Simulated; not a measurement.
# Lattice dynamics of MgO (P6_3mc), part 2 of 2

The cell of MgO (P6_3mc) is at rest. What are its phonons? After the zone centre comes a 3×3×2 q mesh on a 9×9×6 k mesh.

DFT PBEsol, scalar-relativistic, plane waves, PAW; PAW set soft_1.

So far. Step 2 (Linear response at the zone centre): Before it was imposed, the acoustic sum rule was missed by 7.8e-5 eV/Å² and the charge sum rule by 0.0016 e. Small misses are needed for a sound result but don't prove that mesh and cutoff are converged. The lowest optical mode is real, 191 cm⁻¹.

## 3. Response at finite wavevector

Stability and thermal properties need the whole zone. Linear response on a 3×3×2 q mesh gives force constants as far as a supercell of that size would, and the tensors from the zone-centre run are typed in so that the long-range dipole term is interpolated apart.

File input.yaml:

```yaml
crystal:
  lattice:
    - [3.3032685815, 0.0, 0.0]
    - [-1.6516342908, 2.8607145071, 0.0]
    - [0.0, 0.0, 5.0201178045]
  atoms:
    - { symbol: Mg, position: [0.3333333333, 0.6666666667, 0.0037098154] }
    - { symbol: Mg, position: [0.6666666667, 0.3333333333, 0.5037098154] }
    - { symbol: O, position: [0.3333333333, 0.6666666667, 0.4008901846] }
    - { symbol: O, position: [0.6666666667, 0.3333333333, 0.9008901846] }
kpoints:
  mp_grid: { grid: [9, 9, 6] }
hamiltonian:
  xc: pbesol
  pseudopotentials: { kind: paw, paw: { folder: soft_1 }, xc_functional: pbe }
scf:
  occupations: { method: fixed }
output:
  eigenvalues: true
phonons:
  method: dfpt
  qmesh: [3, 3, 2]
  temperatures: { t_max: 1000, t_step: 50 }
  qpath:
    path:
      - [[0.0, 0.0, 0.0], [0.5, 0.0, 0.0], [0.33333333, 0.33333333, 0.0], [0.0, 0.0, 0.0], [0.0, 0.0, 0.5], [0.5, 0.0, 0.5], [0.33333333, 0.33333333, 0.5], [0.0, 0.0, 0.5]]
      - [[0.5, 0.0, 0.5], [0.5, 0.0, 0.0]]
      - [[0.33333333, 0.33333333, 0.5], [0.33333333, 0.33333333, 0.0]]
    npoints: 10
  non_analytic_term:
    high_frequency_dielectric_tensor: [[3.0254, 0.0, 0.0], [0.0, 3.0254, 0.0], [0.0, 0.0, 3.1358]]
    born_effective_charges:
      - { species: Mg, tensor: [[1.7972, 0.0, 0.0], [0.0, 1.7972, 0.0], [0.0, 0.0, 1.9044]] }
      - { species: Mg, tensor: [[1.7972, 0.0, 0.0], [0.0, 1.7972, 0.0], [0.0, 0.0, 1.9044]] }
      - { species: O, tensor: [[-1.7972, 0.0, 0.0], [0.0, -1.7972, 0.0], [0.0, 0.0, -1.9044]] }
      - { species: O, tensor: [[-1.7972, 0.0, 0.0], [0.0, -1.7972, 0.0], [0.0, 0.0, -1.9044]] }
    source: "zone-centre run at this cell"
```

On the command line:

```console
> dft run input.yaml --threads 4 --pin off --max-ram 16384MiB --backend cpu --events-out ev --progress --plain --runs-dir out
```

Numbers of over 12 decimals in the logs are rounded to 6 here.

What it wrote:

```text
Warning: phonons: the dynamical matrix that this run interpolates holds no multipole term above the dipole-dipole one, and a site of this crystal is no centre of inversion, so its interpolated transverse optical and acoustic branches and sound speeds can stay off near Gamma, and the density of states and the thermodynamics with them. What a run solves at a wave vector of phonons.qpoints, Gamma apart, where the deck admits one, is free of this, and under fd what a larger phonons.supercell samples
[...]
Crystal: 4 atoms, lattice volume = 47.439 Å³
Basis set: ecut = 420 eV, 929 PW (Γ), exchange–correlation on 48×48×72 points (8 copies of the dense FFT grid, shifted against one another)
Bands: 20, of which v1, the nominal top of the filled ones, is band 16 counted from 1 (15 counted from 0)
Symmetry: 12 space group operations
k-points: 48 of 486 (time reversal used)
[...]
SCF iter   1: F=—  HF=-4951.596447 eV  |F-HF|=—  |Δ(HF+E_count)|=         —  Δρ=6.73e-2  dr2=1.65e0  ethr=3.10e-3  ⟨swp⟩=4.6  Hψ=4351  notcnv=0  defer=96
[...]
SCF iter  10: F=-4951.282411 eV  HF=-4951.282411 eV  |F-HF|=1.82e-12  |Δ(HF+E_count)|=  7.28e-11  Δρ=8.35e-8  dr2=2.99e-12  ethr=1.00e-12  ⟨swp⟩=7.3  Hψ=5299  notcnv=0
SCF 1 converged in 10 iterations: F = -4951.282411 eV  dr2 = 2.99e-12
[...]
NSCF: frozen V_eff on 48 k-points
[...]
DFPT response loops at q = (0, 0, 0) (fractional): preconditioner auto → Resta (q_TF=auto, 2.555 Å⁻¹)  ε∞=4.2 (no band partly filled); β = 1.00, the filter's whole step (`scf.mixing.beta` (0.50) is not read by the response loops at its default; to damp them type it under 1.00, their step now; it binds the ground state too); Broyden in place of MSR1
[...]
SCF converged after 10 iterations
Free energy (F): -4951.282411 eV
[...]
Internal energy: -4951.282411 eV  (E = F + TS)
E sigma→0 (E₀):  -4951.282411 eV
Fermi energy:    4.806007 eV
[...]
--- Band table (eV; the first three rows and the last of 48) ---
  k-point 0: bands = [... 12 lower, 4.0805, 4.4054, 4.4054, 4.8060, 8.1656, 13.2006, 14.9574, 18.8469]
  k-point 1: bands = [... 12 lower, 4.1014, 4.3827, 4.3827, 4.4088, 8.6103, 12.7066, 15.4750, 18.8619]
  k-point 2: bands = [... 12 lower, 4.1592, 4.1592, 4.3213, 4.3213, 9.5718, 11.7540, 16.5303, 18.9867]
  k-point 47: bands = [... 12 lower, 2.7066, 2.7066, 4.4315, 4.4315, 13.1397, 13.1397, 14.5967, 14.5967]
--- Phonons (Γ-DFPT): 4 representative perturbations + reference (Σ response iterations 14) ---
  ASR residual: 7.984e-5 → 0.000e0 eV/Å²; symmetrization residual: 2.363e-6 eV/Å²
  ASR residual per site (eV/Å²): 3.29e-5 3.29e-5 7.98e-5 7.98e-5
[...]
--- Phonons (arbitrary-q DFPT): 6 irreducible q on the 3×3×2 mesh ---
  q = [0.0000, 0.0000, 0.0000] (star 1, of the zone-centre solve; hermiticity 4.09e-7, symmetrization 8.02e-11): -0.00 0.00 0.00 190.84 190.84 429.97 431.17 516.87 516.87 517.10 519.75 519.75
  q = [0.0000, 0.0000, -0.5000] (star 1, 4 solved perturbations in 404 linear systems a pass and spin channel, the states on 140 of 486 k-point pairs; hermiticity 2.64e-7, symmetrization 1.01e-9): 137.03 137.03 137.03 137.03 251.31 251.31 518.07 518.07 518.07 518.07 617.28 617.28
  q = [0.0000, 0.3333, 0.0000] (star 6, 12 solved perturbations on 270 of 486 k-point pairs; hermiticity 5.85e-7, symmetrization 8.63e-8): 125.27 180.34 255.42 294.41 353.99 399.70 446.88 478.69 513.33 522.86 529.19 632.64
[...]
sum rule: each row above includes the acoustic sum rule's correction from the zone centre's row sums; it moved no ω² by more than (1.16 cm⁻¹)²
  mesh force constants: q→R imaginary residual 0.00e0; ASR residual 7.984e-5 → 0.000e0 eV/Å²; symmetrization residual 1.066e-14 eV/Å²
  interpolated dispersion: 94 rows × 12 modes
  density of states and harmonic sums: on the 21×21×12 q-mesh, interpolated from the force constants of a 3×3×2 supercell (with the dipole–dipole term of supplied tensors)
  largest difference from the sums on the solved wave vectors: F 3.00e-2 eV, S 4.45e-5 and C_V 1.41e-5 eV/K
  zero-point energy: 0.293010 eV/cell   skipped modes (ω ≤ 0): 3   left out of the sums: 4.72e-5 of the cell's modes: C_V's classical limit lies that fraction below 3 k_B per atom; for a crystal, a wire or a layer, F and S can be off by more, and a phonons.interpolated_qmesh denser along its periods is the remedy for the sampling
```

Wall time 2.9 min (4 threads of Arm Neoverse V1, shared host); peak memory 0.87 GiB.

Numbers from this step:

```
sum-rule residual before enforcement                    : 7.98e-5 eV/Å²
lowest frequency on the path                            : 0 cm⁻¹
highest frequency on the path or at a solved wavevector : 706.9 cm⁻¹
lowest mode on the q mesh (acoustic modes at Γ apart)   : 125.3 cm⁻¹
```

Frequencies (cm⁻¹) solved at each irreducible wavevector; negative means imaginary. Frequencies by wavevector, by row:

```
q in reciprocal lattice units  star  mode 1  mode 2  mode 3  mode 4  mode 10  mode 11  mode 12
                        0 0 0     1       0       0       0   190.8    517.1    519.8    519.8
                     0 0 -0.5     1     137     137     137     137    518.1    617.3    617.3
                   0 0.3333 0     6   125.3   180.3   255.4   294.4    522.9    529.2    632.6
                0 0.3333 -0.5     6   177.1   177.1   204.7   204.7      518    592.4    592.4
              0.3333 0.3333 0     2   260.4   280.9   280.9     365    515.1    530.1    547.7
           0.3333 0.3333 -0.5     2   142.8   142.8   331.3   331.3    513.5    539.2    539.2
```

Interpolated from a 3×3×2 q mesh, with the LO-TO term (at Γ the limit along the path; where Γ stands inside the path, tables give the limit on arrival). The phonon branches at the labelled points (cm⁻¹):

```
    point  branch 1  branch 2  branch 3  branch 4  branch 9  branch 10  branch 11  branch 12
        Γ         0         0         0       191       517        517        520        707
        M       144       234       283       328       508        524        546        558
        K       260       281       281       365       515        515        530        548
        Γ         0         0         0       191       517        517        520        707
        A       137       137       137       137       518        518        617        617
        L       172       172       224       224       517        517        541        541
        H       143       143       331       331       514        514        539        539
        A       137       137       137       137       518        518        617        617
jump to L       172       172       224       224       517        517        541        541
        M       144       234       283       328       508        524        546        558
jump to H       143       143       331       331       514        514        539        539
        K       260       281       281       365       515        515        530        548
```

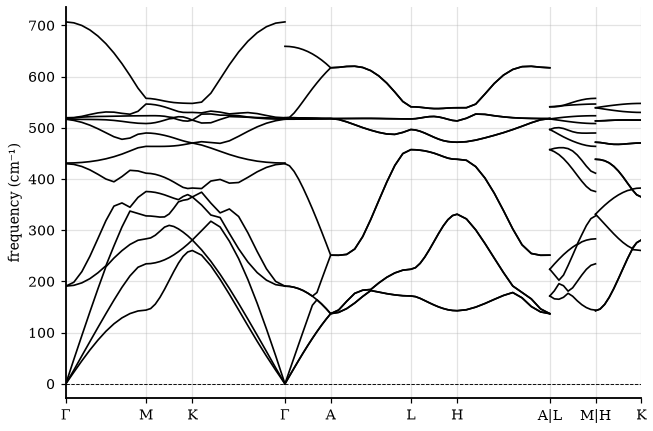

Phonon branches along the path.

The phonon density of states has structure finer than the step of the table below, so its rows give means over 50 cm⁻¹, whole bins alone (the curve runs from 5 to 705 cm⁻¹). Peaks (cm⁻¹: height): 155.0: 0.0256, 485.0: 0.0447, 525.0: 0.112.

Tetrahedra on a 21×21×12 mesh, mean over bins of 10 cm-1. Interpolated from a 3×3×2 q mesh. The phonon density of states by wavenumber; means over each step:

```
wavenumber (cm⁻¹)  phonon density of states (1/cm⁻¹/cell)
               50                                 0.00138
              100                                 0.00573
              150                                  0.0202
              200                                  0.0219
              250                                  0.0201
              300                                  0.0160
              350                                  0.0121
              400                                  0.0148
              450                                  0.0234
              500                                  0.0548
              550                                  0.0329
              600                                 0.00989
              650                                 0.00566
```

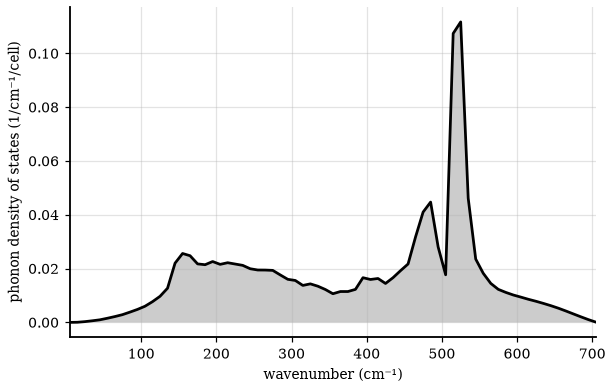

Phonon density of states, plotted against wavenumber.

The partial phonon density of states has structure finer than the step of the table below, so its rows give means over 50 cm⁻¹, whole bins alone (the curve runs from -10 to 736 cm⁻¹). Peaks (cm⁻¹: height): Mg 158.9: 0.0170, 482.7: 0.0137, 520.2: 0.0425; O 482.7: 0.0286, 520.2: 0.0879.

Phonopy on the run's constants, 19x19x11 mesh, Gaussian sigma 5.3 cm-1. Interpolated from a 3×3×2 q mesh. Table of partial phonon density of states by wavenumber; means over each step; values in 1/cm⁻¹/cell:

```
wavenumber (cm⁻¹)       Mg        O
               50   9.1e-4   5.9e-4
              100  0.00350  0.00219
              150   0.0127  0.00741
              200   0.0142  0.00769
              250   0.0136  0.00664
              300   0.0110  0.00477
              350  0.00849  0.00374
              400   0.0114  0.00327
              450   0.0124   0.0113
              500   0.0181   0.0380
              550  0.00784   0.0235
              600  0.00323  0.00660
              650  0.00216  0.00355
              700   3.9e-4   6.1e-4
```

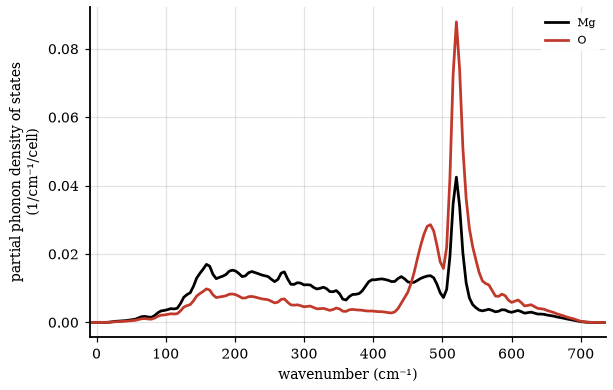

Partial phonon density of states, plotted against wavenumber.

Symmetry leaves 6 wavevectors to solve. The lowest mode among them, the acoustic zeros apart, lies at q = (0, 0.333, 0) and is real, 125 cm⁻¹.

## 4. Finite displacements in a supercell

Finite displacements in a 2×2×2 supercell give force constants from forces alone. They are exact at the wavevectors that the supercell holds, where they check the linear-response result.

Changes to input.yaml since step 3:

```diff
@@ -11,3 +11,3 @@
 kpoints:
-  mp_grid: { grid: [9, 9, 6] }
+  mp_grid: { grid: [10, 10, 6] }
 hamiltonian:
@@ -20,4 +20,4 @@
 phonons:
-  method: dfpt
-  qmesh: [3, 3, 2]
+  method: fd
+  supercell: [2, 2, 2]
   temperatures: { t_max: 1000, t_step: 50 }
```

What it wrote:

```text
[...]
Crystal: 32 atoms, lattice volume = 379.509 Å³
Basis set: ecut = 420 eV, 7389 PW (Γ), exchange–correlation on 90×90×144 points (8 copies of the dense FFT grid, shifted against one another)
Bands: 160, of which v1, the nominal top of the filled ones, is band 128 counted from 1 (127 counted from 0)
Symmetry: 96 space group operations
k-points: 10 of 75 (time reversal used)
[...]
SCF iter   1: F=—  HF=-39610.259182 eV  |F-HF|=—  |Δ(HF+E_count)|=         —  Δρ=4.87e-8  dr2=6.25e-12  ethr=1.00e-12  ⟨swp⟩=3.0  Hψ=3943  notcnv=0
[...]
SCF iter   2: F=-39610.259182 eV  HF=-39610.259182 eV  |F-HF|=0.00e0  |Δ(HF+E_count)|=  1.46e-11  Δρ=2.25e-8  dr2=1.81e-12  ethr=1.00e-12  ⟨swp⟩=3.0  Hψ=3760  notcnv=0
SCF 1 converged in 2 iterations: F = -39610.259182 eV  dr2 = 1.81e-12
[...]
Symmetry: 2 space group operations
k-points: 24 of 75 (time reversal used)
iter 1 solved again at ethr=5.58e-9 eV; its pass at ethr=3.10e-3 eV (dr2=1.43e-5 eV) is discarded
[...]
SCF iter   9: F=-39610.259142 eV  HF=-39610.259142 eV  |F-HF|=0.00e0  |Δ(HF+E_count)|=  7.28e-12  Δρ=2.24e-8  dr2=1.32e-12  ethr=1.00e-12  ⟨swp⟩=4.0  Hψ=14835  notcnv=0
SCF 2 converged in 9 iterations: F = -39610.259142 eV  dr2 = 1.32e-12
[...]
SCF iter   8: F=-39610.259142 eV  HF=-39610.259142 eV  |F-HF|=1.46e-11  |Δ(HF+E_count)|=    0.00e0  Δρ=4.98e-8  dr2=3.54e-12  ethr=1.00e-12  ⟨swp⟩=4.0  Hψ=12867  notcnv=0
SCF 3 converged in 8 iterations: F = -39610.259142 eV  dr2 = 3.54e-12
[...]
SCF iter   8: F=-39610.259143 eV  HF=-39610.259143 eV  |F-HF|=0.00e0  |Δ(HF+E_count)|=  3.64e-11  Δρ=4.05e-8  dr2=5.03e-12  ethr=1.00e-12  ⟨swp⟩=5.0  Hψ=14688  notcnv=0
SCF 4 converged in 8 iterations: F = -39610.259143 eV  dr2 = 5.03e-12
[...]
SCF iter   8: F=-39610.259144 eV  HF=-39610.259144 eV  |F-HF|=0.00e0  |Δ(HF+E_count)|=  2.91e-11  Δρ=4.78e-8  dr2=3.15e-12  ethr=1.00e-12  ⟨swp⟩=4.9  Hψ=13331  notcnv=0
SCF 5 converged in 8 iterations: F = -39610.259144 eV  dr2 = 3.15e-12
SCF converged after 2 iterations
Free energy (F): -39610.259182 eV
[...]
Internal energy: -39610.259182 eV  (E = F + TS)
E sigma→0 (E₀):  -39610.259182 eV
Fermi energy:    4.806003 eV
[...]
--- Forces (eV/Å), atoms counted from 1 ---
  atom   1  Mg    -0.00000000     0.00000000     0.00002640
  atom   2  Mg     0.00000000    -0.00000000     0.00002640
  atom   3  O      0.00000000    -0.00000000    -0.00002631
  atom   4  O     -0.00000000     0.00000000    -0.00002631
  atom   5  Mg     0.00000000     0.00000000     0.00002640
  atom   6  Mg    -0.00000000    -0.00000000     0.00002640
  atom   7  O      0.00000000    -0.00000000    -0.00002631
  atom   8  O     -0.00000000     0.00000000    -0.00002631
  atom   9  Mg     0.00000000     0.00000000     0.00002640
  atom  10  Mg    -0.00000000    -0.00000000     0.00002640
  atom  11  O      0.00000000    -0.00000000    -0.00002631
  atom  12  O     -0.00000000     0.00000000    -0.00002631
  atom  13  Mg     0.00000000     0.00000000     0.00002640
  atom  14  Mg     0.00000000    -0.00000000     0.00002640
  atom  15  O      0.00000000    -0.00000000    -0.00002631
  atom  16  O     -0.00000000    -0.00000000    -0.00002631
  atom  17  Mg     0.00000000     0.00000000     0.00002640
  atom  18  Mg    -0.00000000    -0.00000000     0.00002640
  atom  19  O      0.00000000     0.00000000    -0.00002631
  atom  20  O     -0.00000000    -0.00000000    -0.00002631
  atom  21  Mg     0.00000000     0.00000000     0.00002640
  atom  22  Mg    -0.00000000    -0.00000000     0.00002640
  atom  23  O      0.00000000     0.00000000    -0.00002631
  atom  24  O     -0.00000000    -0.00000000    -0.00002631
  atom  25  Mg     0.00000000     0.00000000     0.00002640
  atom  26  Mg    -0.00000000    -0.00000000     0.00002640
  atom  27  O      0.00000000     0.00000000    -0.00002631
  atom  28  O     -0.00000000    -0.00000000    -0.00002631
  atom  29  Mg     0.00000000     0.00000000     0.00002640
  atom  30  Mg    -0.00000000    -0.00000000     0.00002640
  atom  31  O      0.00000000     0.00000000    -0.00002631
  atom  32  O     -0.00000000    -0.00000000    -0.00002631
  max |Σ_I F_I| component: 1.43e-6 eV/Å
--- Band table (eV; the first three rows and the last of 10) ---
  k-point 0: bands = [... 124 lower, 4.3205, 4.4054, 4.4054, 4.8060, 8.1656, 10.6709, 10.6709, 12.0407, ... 28 higher]
  k-point 1: bands = [... 124 lower, 4.3213, 4.3827, 4.3827, 4.4088, 8.6103, 9.5718, 11.7540, 12.0038, ... 28 higher]
  k-point 2: bands = [... 124 lower, 4.2485, 4.3350, 4.4112, 4.7720, 8.6465, 10.8832, 10.8832, 11.8629, ... 28 higher]
  k-point 9: bands = [... 124 lower, 4.4309, 4.4528, 4.5381, 4.5381, 10.6162, 10.6162, 11.0424, 11.0424, ... 28 higher]
--- Phonons: 4 displaced members + reference (amplitude 0.0025 Å, Σ member SCF iterations 33) ---
  symmetry images taken by strict's conditions (phonons.symmetry_images: auto; settled by no image being taken that strict refuses)
  ASR residual: 1.589e-3 → 0.000e0 eV/Å²; symmetrization residual: 7.456e-5 eV/Å²
  largest component of a force at the reference: 2.6e-5 eV/Å
  ASR residual per site (eV/Å²): 1.59e-3 1.59e-3 6.21e-4 6.21e-4
[...]
```

Wall time 2.6 min (4 threads); peak memory 2 GiB.

Numbers from this step:

```yaml
atoms_in_the_supercell: 32
sum_rule_residual_before_enforcement: 0.001589 eV/Å²
```

Interpolated from a 2×2×2 supercell, rough between the solved points, with the LO-TO term (at Γ the limit along the path; where Γ stands inside the path, tables give the limit on arrival). The phonon branches at the labelled points (cm⁻¹):

```
    point  branch 1  branch 2  branch 3  branch 4  branch 9  branch 10  branch 11  branch 12
        Γ         0         0         0       191       517        517        520        707
        M       144       234       273       328       512        524        542        558
        K       253       279       279       369       507        507        538        543
        Γ         0         0         0       191       517        517        520        707
        A       137       137       137       137       518        518        617        617
        L       167       167       222       222       518        518        538        538
        H       147       147       337       337       506        506        534        534
        A       137       137       137       137       518        518        617        617
jump to L       167       167       222       222       518        518        538        538
        M       144       234       273       328       512        524        542        558
jump to H       147       147       337       337       506        506        534        534
        K       253       279       279       369       507        507        538        543
```

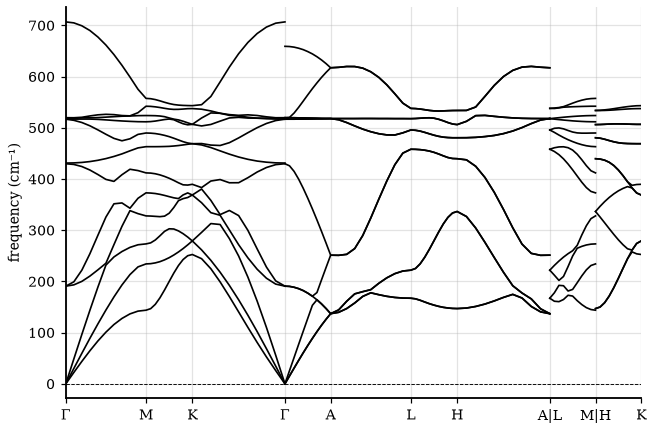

Phonon branches along the path.

The phonon density of states has structure finer than the step of the table below, so its rows give means over 50 cm⁻¹, whole bins alone (the curve runs from 5 to 705 cm⁻¹). Peaks (cm⁻¹: height): 155.0: 0.0270, 485.0: 0.0495, 515.0: 0.122.

Tetrahedra on a 22×22×12 mesh, mean over bins of 10 cm-1. Interpolated from a 2×2×2 supercell, rough between the solved points. The phonon density of states by wavenumber; means over each step:

```
wavenumber (cm⁻¹)  phonon density of states (1/cm⁻¹/cell)
               50                                 0.00137
              100                                 0.00587
              150                                  0.0202
              200                                  0.0216
              250                                  0.0204
              300                                  0.0153
              350                                  0.0124
              400                                  0.0149
              450                                  0.0234
              500                                  0.0587
              550                                  0.0302
              600                                 0.00934
              650                                 0.00539
```

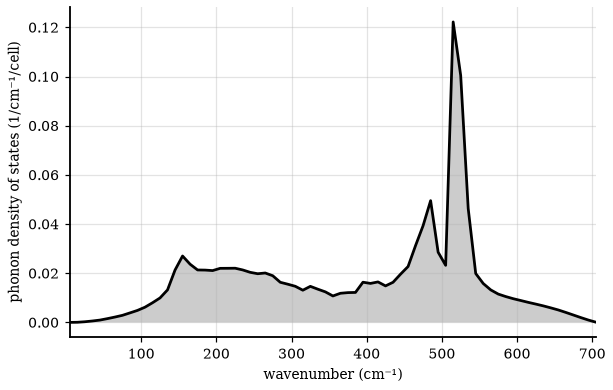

Phonon density of states against wavenumber.

At Γ the two methods differ by at most 0.0 cm⁻¹.

## 5. Summary of results

```yaml
space_group_within_0p01_a: P6_3mc
volume_per_atom: 11.9 Å³
gap_on_the_k_mesh: 3.36 eV
highest_optical_mode_at_the_zone_centre_no_lo_to_term: 520 cm⁻¹
top_of_the_zone_centre_spectrum_with_the_field: 707 cm⁻¹
lowest_optical_zone_centre_mode: 191 cm⁻¹
mean_high_frequency_dielectric_constant: 3.06
mean_static_dielectric_constant: 6.17
largest_born_charge_third_of_the_trace: 1.83 e
lowest_mode_on_the_q_mesh_acoustic_modes_at_gamma_apart: 125 cm⁻¹
highest_frequency_on_the_path_or_at_a_solved_wavevector: 707 cm⁻¹
imaginary_modes_on_the_3x3x2_q_mesh: none
```

In words: The structure is a minimum as far as tested: no mode is imaginary at the 6 irreducible wavevectors of the 3×3×2 mesh, and the softest away from the acoustic zeros lies at 125 cm⁻¹. Without the field, the optical modes at Γ span 191 to 520 cm⁻¹. With the macroscopic field of the longitudinal modes the top of the zone-centre spectrum lies at 707 cm⁻¹, against 520 cm⁻¹ without it. Lattice motion raises the mean dielectric constant from 3.062 to 6.174. The strongest infrared line is at 520 cm⁻¹. Finite displacements and linear response differ by 0.0 cm⁻¹ in the highest zone-centre mode. The program warns that the interpolation holds no quadrupole term, so branches close to Γ can be off in this crystal. The PAW files were made for PBE and serve the other functionals too. These are harmonic frequencies at zero temperature: anharmonic shifts, linewidths and thermal expansion are left out.

[Logs are printed without paths, hosts, clocks, repeated set-up lines and the standing remarks that a program may print on its own settings, such as how far it seeks lower states.]

[Hosts, paths, dates, database ids (printed as entryN), source tags and the programs' standing remarks are cut or masked in the printed files.]
